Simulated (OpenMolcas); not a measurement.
## Multiconfigurational calculation for Ti²⁺

Ti²⁺, among 6 point charges of −1 e at 1.69 Å, trigonal prism (D3h), axial distortion 0.97, whose field is part of the energies. Computed at this level: state-averaged CASSCF, active space 2 electrons in the shell 3d, basis ANO-RCC-VTZP, DKH2 scalar Hamiltonian, spin-orbit coupling by RASSI with atomic mean-field integrals (OpenMolcas).

## Input file
```
&GATEWAY
Coord
1

Ti 0.0 0.0 0.0
Basis=ANO-RCC-VTZP
Group=NoSym
NoMove
AngMom=0.0 0.0 0.0
AMFI
XField
6 Angstrom 0
1.248526 0.000000 1.138983 -1.000000
-0.624263 1.081256 1.138983 -1.000000
-0.624263 -1.081256 1.138983 -1.000000
1.248526 0.000000 -1.138983 -1.000000
-0.624263 1.081256 -1.138983 -1.000000
-0.624263 -1.081256 -1.138983 -1.000000
&SEWARD
&RASSCF
FileOrb=start.orb
Symmetry=1
Spin=3
nActEl=2 0 0
Inactive=9
Ras2=5
CIRoot=10 10 1
SDav=10
CIMx=300
Iter=120 100
PrWF=0.3
OrbListing=Nothing
MaxOrb=0
SupSym
1
15 10 11 12 13 14 27 28 29 30 31 32 33 34 35 36
>>> COPY $Project.JobIph JOB001
&RASSCF
FileOrb=start.orb
Symmetry=1
Spin=1
nActEl=2 0 0
Inactive=9
Ras2=5
CIRoot=15 15 1
SDav=15
CIMx=300
Iter=120 100
PrWF=0.3
OrbListing=Nothing
MaxOrb=0
SupSym
1
15 10 11 12 13 14 27 28 29 30 31 32 33 34 35 36
>>> COPY $Project.JobIph JOB002
&RASSI
NrOfJobIphs=2 10 15
1 2 3 4 5 6 7 8 9 10
1 2 3 4 5 6 7 8 9 10 11 12 13 14 15
IphNames
JOB001
JOB002
EJob
SpinOrbit
DIPRint=1.0
SOCoupling=1000.0
Subsets=2
Property=9
'ANGMOM' 1 'ANGMOM' 2 'ANGMOM' 3 'MLTPL  1' 1 'MLTPL  1' 2 'MLTPL  1' 3
'AMFI' 1 'AMFI' 2 'AMFI' 3
SOProperty=3
'ANGMOM' 1 'ANGMOM' 2 'ANGMOM' 3
```

The file start.orb holds starting orbitals from an earlier step. A driver script formed the levels outside the program, from RASSI's spin-orbit matrix and the active-space energies, averaged over the components of each term or state.

Run as:
```bash
OMP_NUM_THREADS=1 MOLCAS_MEM=1689 MOLCAS_PROJECT=a pymolcas a.inp > a.log  # once for each step of the input, in one work folder
```

## Output (extracts)
```
--- SEWARD ---
Basis set label: TI.ANO-RCC...6S5P3D2F1G.

      Electronic valence basis set:
      ------------------
      Associated Effective Charge  22.000000 au
      Associated Actual Charge     22.000000 au
      Nuclear Model: Point charge

      Shell  nPrim  nBasis  Cartesian Spherical Contaminant
         s      21       6        X
         p      15       5        X
         d      10       3                 X
         f       6       2                 X
         g       4       1                 X
                  Relativistic Douglas-Kroll-Hess integrals:
                    - DKH order of Hamiltonian: 2
                    - DKH order of Properties : 0
                  Atomic mean-field integrals
--- RASSCF ---
Wave function specifications:
      -----------------------------

      Number of closed shell electrons          18
      Number of electrons in active shells       2
      Max number of holes in RAS1 space          0
      Max nr of electrons in RAS3 space          0
      Number of inactive orbitals                9
      Number of active orbitals                  5
      Number of secondary orbitals              45
      Spin quantum number                      1.0
      State symmetry                             1
Orbital specifications:
      -----------------------

      Symmetry species                           1
                                                 a
      Frozen orbitals                            0
      Inactive orbitals                          9
      Active orbitals                            5
      RAS1 orbitals                              0
      RAS2 orbitals                              5
      RAS3 orbitals                              0
      Secondary orbitals                        45
      Deleted orbitals                           0
      Number of basis functions                 59
      Number of CSFs                            10
      Number of root(s) required                10
      Iter CI   SX   CI       RASSCF       Energy    max ROT     max BLB   max BLB  Level Ln srch  Step   QN
          iter iter root      energy       change     param      element    value   shift minimum  type update
 Nr of preliminary CI iterations:   1
        1   1   16    0  -855.81574656    0.00E+00   1.68E-01*   9  23 1 -7.79E-02*  0.05   0.00    SX    NO
        2   1   16    0  -855.82445692   -8.71E-03*  2.01E-01*  10  32 1  1.41E-02*  0.00   0.00    SX    NO
        3   1   16    0  -855.82178700    2.67E-03*  3.85E-01*   7  21 1  3.49E-02*  0.09   0.00    SX    NO
        4   1   15    0  -855.79735568    2.44E-02* -3.37E-01*   7  21 1 -9.06E-02*  0.00   0.00    SX    NO
        5   1   17    0  -855.81619939   -1.88E-02* -1.23E-01*   7  21 1  1.05E-01*  0.09   0.63    QN   YES
        6   1   16    0  -855.82662517   -1.04E-02*  4.27E-02    7  21 1  3.40E-02*  0.01   1.03    QN   YES
        7   1   16    0  -855.82762636   -1.00E-03* -2.03E-02   14  36 1 -4.11E-03*  0.02   0.90    QN   YES
        8   1   15    0  -855.82771194   -8.56E-05*  9.77E-03    8  22 1 -4.18E-03*  0.02   0.64    QN   YES
        9   1   14    0  -855.82777082   -5.89E-05*  5.14E-03   12  34 1  4.12E-04*  0.02   0.95    QN   YES
       10   1   14    0  -855.82777121   -3.90E-07* -4.37E-03   12  34 1 -2.45E-04*  0.02   0.54    SX   YES
       11   1   13    0  -855.82777055    6.55E-07*  3.33E-03   12  34 1  3.12E-04*  0.02   0.45    SX   YES
        ...
       28   1   14    0  -855.82775591   -4.32E-04*  6.77E-03   14  31 1  6.86E-04*  0.02   0.87    QN   YES
       29   1   13    0  -855.82777218   -1.63E-05*  1.04E-03    8  22 1 -2.22E-04*  0.02   1.14    QN   YES
       30   1   10    0  -855.82777248   -3.03E-07*  3.38E-05    8  22 1  1.77E-05   0.02   0.97    QN   YES
       31   1    5    0  -855.82777248   -5.97E-10  -1.58E-06    3  21 1  1.45E-06   0.02   0.96    QN   YES
      Convergence after 31 iterations
       32   1    5    0  -855.82777248   -7.84E-12  -1.58E-06    8  22 1  1.26E-07   0.02   0.96    QN   YES
      Natural orbitals and occupation numbers for root  1
      sym 1:   1.000000   0.000000   1.000000   0.000000  -0.000000
      Natural orbitals and occupation numbers for root  2
      sym 1:  -0.000000  -0.000000   1.000000   0.000000   1.000000
      Natural orbitals and occupation numbers for root  3
      sym 1:   0.952872   0.047128   0.000000   0.047128   0.952872
::    RASSCF root number  1 Total energy:   -855.87350169
::    RASSCF root number  2 Total energy:   -855.87350167
::    RASSCF root number  3 Total energy:   -855.86481681
::    RASSCF root number  4 Total energy:   -855.84345252
::    RASSCF root number  5 Total energy:   -855.84345252
::    RASSCF root number  6 Total energy:   -855.83587371
::    RASSCF root number  7 Total energy:   -855.83587369
::    RASSCF root number  8 Total energy:   -855.77144733
::    RASSCF root number  9 Total energy:   -855.77144728
::    RASSCF root number 10 Total energy:   -855.76435761
--- RASSCF ---
Wave function specifications:
      -----------------------------

      Number of closed shell electrons          18
      Number of electrons in active shells       2
      Max number of holes in RAS1 space          0
      Max nr of electrons in RAS3 space          0
      Number of inactive orbitals                9
      Number of active orbitals                  5
      Number of secondary orbitals              45
      Spin quantum number                      0.0
      State symmetry                             1
Orbital specifications:
      -----------------------

      Symmetry species                           1
                                                 a
      Frozen orbitals                            0
      Inactive orbitals                          9
      Active orbitals                            5
      RAS1 orbitals                              0
      RAS2 orbitals                              5
      RAS3 orbitals                              0
      Secondary orbitals                        45
      Deleted orbitals                           0
      Number of basis functions                 59
      Number of CSFs                            15
      Number of root(s) required                15
      Iter CI   SX   CI       RASSCF       Energy    max ROT     max BLB   max BLB  Level Ln srch  Step   QN
          iter iter root      energy       change     param      element    value   shift minimum  type update
 Nr of preliminary CI iterations:   1
        1   1   18    0  -855.77640840    0.00E+00   1.90E-01*  11  28 1 -8.53E-03*  0.01   0.00    SX    NO
        2   1   17    0  -855.76297892    1.34E-02*  2.80E-01*   7  21 1 -6.53E-02*  0.00   0.00    SX    NO
        3   1   22    0  -855.76368341   -7.04E-04* -4.87E-01*   8  22 1  9.43E-02*  0.08   0.00    SX    NO
        4   1   14    0  -855.69245763    7.12E-02* -4.04E-01*   7  21 1 -1.63E-01*  0.00   0.00    SX    NO
        5   1   23    0  -855.75971270   -6.73E-02* -1.28E-01*   7  21 1  1.57E-01*  0.04   0.73    QN   YES
        6   1   18    0  -855.77375553   -1.40E-02* -6.48E-02    7  21 1  5.54E-02*  0.00   0.98    QN   YES
        7   1   19    0  -855.77739428   -3.64E-03* -4.01E-02    3  21 1  7.67E-03*  0.00   0.93    QN   YES
        8   1   18    0  -855.77787205   -4.78E-04*  1.87E-02    7  21 1 -7.95E-03*  0.00   0.95    QN   YES
        9   1   20    0  -855.77794354   -7.15E-05*  9.84E-03   14  31 1 -1.12E-03*  0.00   0.68    QN   YES
       10   1   16    0  -855.77797190   -2.84E-05*  1.43E-03    4  22 1 -4.89E-04*  0.00   0.79    QN   YES
       11   1   14    0  -855.77797477   -2.87E-06*  6.20E-04    7  21 1 -2.42E-04*  0.00   1.10    QN   YES
       12   1   12    0  -855.77797487   -9.91E-08*  2.18E-04    7  21 1  1.95E-05   0.00   0.78    QN   YES
       13   1    9    0  -855.77797488   -1.28E-08*  7.40E-05    8  22 1  1.31E-05   0.00   0.82    QN   YES
       14   1    9    0  -855.77797489   -1.21E-09   8.33E-06    8  22 1 -4.31E-06   0.00   0.88    QN   YES
      Convergence after 14 iterations
       15   1    9    0  -855.77797489   -3.72E-11   8.33E-06   11  33 1  1.09E-07   0.00   0.88    QN   YES
      Natural orbitals and occupation numbers for root  1
      sym 1:   0.811780   0.032338   0.311839   0.032338   0.811705
      Natural orbitals and occupation numbers for root  2
      sym 1:   0.000000   0.000000   0.000000   0.999985   1.000015
      Natural orbitals and occupation numbers for root  3
      sym 1:   0.000000   0.000000   0.000000   0.999966   1.000034
::    RASSCF root number  1 Total energy:   -855.83908018
::    RASSCF root number  2 Total energy:   -855.83742941
::    RASSCF root number  3 Total energy:   -855.83742941
::    RASSCF root number  4 Total energy:   -855.82517138
::    RASSCF root number  5 Total energy:   -855.82517134
::    RASSCF root number  6 Total energy:   -855.79857795
::    RASSCF root number  7 Total energy:   -855.79857793
::    RASSCF root number  8 Total energy:   -855.77700223
::    RASSCF root number  9 Total energy:   -855.77700223
::    RASSCF root number 10 Total energy:   -855.77121870
::    RASSCF root number 11 Total energy:   -855.75198384
::    RASSCF root number 12 Total energy:   -855.75198380
::    RASSCF root number 13 Total energy:   -855.71607805
::    RASSCF root number 14 Total energy:   -855.71607805
::    RASSCF root number 15 Total energy:   -855.64683880
--- RASSI ---
SPIN-FREE ENERGIES:
  (Shifted by EMIN (a.u.) =       -855.8735016947)

 SF State       Relative EMIN(au)   Rel lowest level(eV)    D:o, cm**(-1)      L_eff

     1             0.0000000000        0.0000000000              0.0000         3.0
     2             0.0000000206        0.0000005596              0.0045         3.0
     3             0.0086848829        0.2363277024           1906.1115         2.0
     4             0.0300491777        0.8176797801           6595.0322         3.0
     5             0.0300491777        0.8176797801           6595.0322         3.0
    11             0.0344215156        0.9366571557           7554.6494         1.9
    12             0.0360722895        0.9815770019           7916.9524         4.0
    13             0.0360722895        0.9815770019           7916.9524         4.0
     6             0.0376279821        1.0239095545           8258.3875         2.9
     7             0.0376280055        1.0239101924           8258.3926         2.9
    14             0.0483303192        1.3151349820          10607.2790         2.8
    15             0.0483303591        1.3151360701          10607.2878         2.8
    16             0.0749237477        2.0387790375          16443.8619         2.1
    17             0.0749237607        2.0387793901          16443.8647         2.1
    18             0.0964994638        2.6258841810          21179.1842         4.0
    19             0.0964994638        2.6258841810          21179.1842         4.0
     8             0.1020543626        2.7770406791          22398.3436         1.1
     9             0.1020544113        2.7770420027          22398.3543         1.1
    20             0.1022829997        2.7832622124          22448.5237         3.6
    10             0.1091440856        2.9699618691          23954.3579         2.3
    21             0.1215178557        3.3066693073          26670.0866         3.9
    22             0.1215178932        3.3066703278          26670.0948         3.9
    23             0.1574236422        4.2837155316          34550.4958         3.4
    24             0.1574236422        4.2837155316          34550.4958         3.4
    25             0.2266628950        6.1678115824          49746.7553         1.5
     Dipole printing threshold changed to   1.00000000E+00

++ Dipole transition strengths (spin-free states):
   -----------------------------------------------
     for osc. strength at least  1.00000000E+00

  ( Max oscillator strength is only    1.0339658360960764E-031 )
--
Eigenvalues of complex Hamiltonian:
   -----------------------------------
  (Shifted by EMIN (a.u.) =       -855.8735016947)

 SO State       Relative EMIN(au)   Rel lowest level(eV)    D:o, cm**(-1)     J-value

     1            -0.0004678845        0.0000000010              0.0000         2.5
     2            -0.0004678846        0.0000000000              0.0000         2.5
     3            -0.0000198298        0.0121921919             98.3367         2.6
     4            -0.0000198092        0.0121927512             98.3412         2.6
     5             0.0004462677        0.0248753496            200.6332         2.5
     6             0.0004462677        0.0248753496            200.6332         2.5
     7             0.0086453094        0.2479826426           2000.1149         2.3
     8             0.0086772852        0.2488527465           2007.1328         2.1
     9             0.0086772852        0.2488527477           2007.1328         2.1
    10             0.0292946759        0.8098805301           6532.1270         1.6
    11             0.0292946760        0.8098805325           6532.1270         1.6
    12             0.0300557455        0.8305902866           6699.1625         1.8
    13             0.0300557455        0.8305902866           6699.1625         1.8
    14             0.0307502230        0.8494879821           6851.5826         1.5
    15             0.0307502230        0.8494879821           6851.5826         1.5
    16             0.0343606893        0.9477337774           7643.9884         1.9
    17             0.0361189043        0.9955772427           8029.8720         1.5
    18             0.0361189043        0.9955772427           8029.8720         1.5
    19             0.0374375751        1.0314601053           8319.2868         2.9
    20             0.0375286503        1.0339383870           8339.2755         2.9
    21             0.0376295433        1.0366838247           8361.4189         3.1
    22             0.0376295667        1.0366844625           8361.4241         3.1
    23             0.0378222959        1.0419288913           8403.7233         2.9
    24             0.0378222960        1.0419288931           8403.7233         2.9
    25             0.0483444532        1.3282513773          10713.0698         2.1
    26             0.0483444932        1.3282524644          10713.0786         2.1
    27             0.0749258429        2.0515678388          16547.0105         1.9
    28             0.0749258558        2.0515681915          16547.0134         1.9
    29             0.0965018614        2.6386812132          21282.3993         2.8
    30             0.0965018614        2.6386812132          21282.3993         2.8
    31             0.1014558938        2.7734873012          22369.6837         2.0
    32             0.1017895828        2.7825674413          22442.9200         1.1
    33             0.1020478319        2.7895947570          22499.5991         1.4
    34             0.1020478804        2.7895960785          22499.6097         1.4
    35             0.1023209933        2.7970278568          22559.5511         1.1
    36             0.1023209933        2.7970278568          22559.5511         1.1
    37             0.1025897640        2.8043414818          22618.5394         3.1
    38             0.1091541256        2.9829668599          24059.2503         2.5
    39             0.1091541256        2.9829668599          24059.2503         2.5
    40             0.1091697123        2.9833909962          24062.6712         2.7
    41             0.1215309598        3.3197576767          26775.6514         3.8
Weights of the five most important spin-orbit-free states for each spin-orbit state.

 SO State  Total energy (au)           Spin-free states, spin, and weights
 -------------------------------------------------------------------------------------------------------
    1        -0.000468       1 1.0  0.4999    2 1.0  0.4998    7 1.0  0.0002   16 0.0  0.0000   22 0.0  0.0000
    2        -0.000468       1 1.0  0.4999    2 1.0  0.4998    6 1.0  0.0002   17 0.0  0.0000   21 0.0  0.0000
    3        -0.000020       1 1.0  0.9994    4 1.0  0.0001    5 1.0  0.0001    6 1.0  0.0001    7 1.0  0.0001
    4        -0.000020       2 1.0  0.9994    5 1.0  0.0001    4 1.0  0.0001    6 1.0  0.0001    7 1.0  0.0001
    5         0.000446       2 1.0  0.4999    1 1.0  0.4999    5 1.0  0.0002   19 0.0  0.0000   18 0.0  0.0000
    6         0.000446       2 1.0  0.4999    1 1.0  0.4999    4 1.0  0.0002   18 0.0  0.0000   19 0.0  0.0000
    7         0.008645       3 1.0  0.9985   11 0.0  0.0010    7 1.0  0.0002    6 1.0  0.0002   20 0.0  0.0000
    8         0.008677       3 1.0  0.9998    7 1.0  0.0002   16 0.0  0.0000   22 0.0  0.0000    8 1.0  0.0000
    9         0.008677       3 1.0  0.9998    6 1.0  0.0002   17 0.0  0.0000   21 0.0  0.0000    9 1.0  0.0000
   10         0.029295       5 1.0  0.4995    4 1.0  0.4995   14 0.0  0.0006    2 1.0  0.0003   24 0.0  0.0000
   11         0.029295       4 1.0  0.4995    5 1.0  0.4995   15 0.0  0.0006    1 1.0  0.0003   23 0.0  0.0000
   12         0.030056       5 1.0  0.9998    1 1.0  0.0001    2 1.0  0.0001   19 0.0  0.0000   18 0.0  0.0000
```

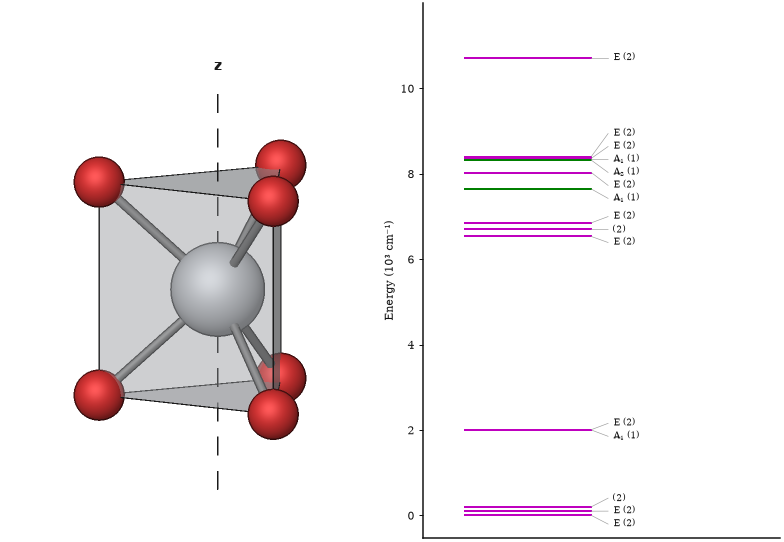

Fig. 1: Ti²⁺ (3d²) among 6 point charges of −1 e at 1.69 Å, arranged as: trigonal prism (D3h), axial distortion 0.97, with its levels. Labels give the representation in O, Td, D4 or D3 as the site allows (double group for half-integer spin) where it could be assigned and, in brackets, the degeneracy; spin-free states, where drawn, share the zero of the spin-orbit levels. The ground level is E, doubly degenerate, 100 % from states of spin multiplicity 3. Its principal g values are all close to zero. The next level lies at 98 cm⁻¹ (E).

## Summary

- outcome: converged
- energy of the lowest spin-free term: −855.87350 hartree
- energy of the lowest spin-orbit level: −855.87397 hartree
- largest spread among components of a term: 0.0 cm⁻¹
- hardware: 1 CPU thread, shared host
- wall time: 9 s

## Remarks

Without dynamic correlation the splittings between terms come out too large, often by 20 to 50 %. Caveats: point charges lack covalency, field too small at true ligand charges.
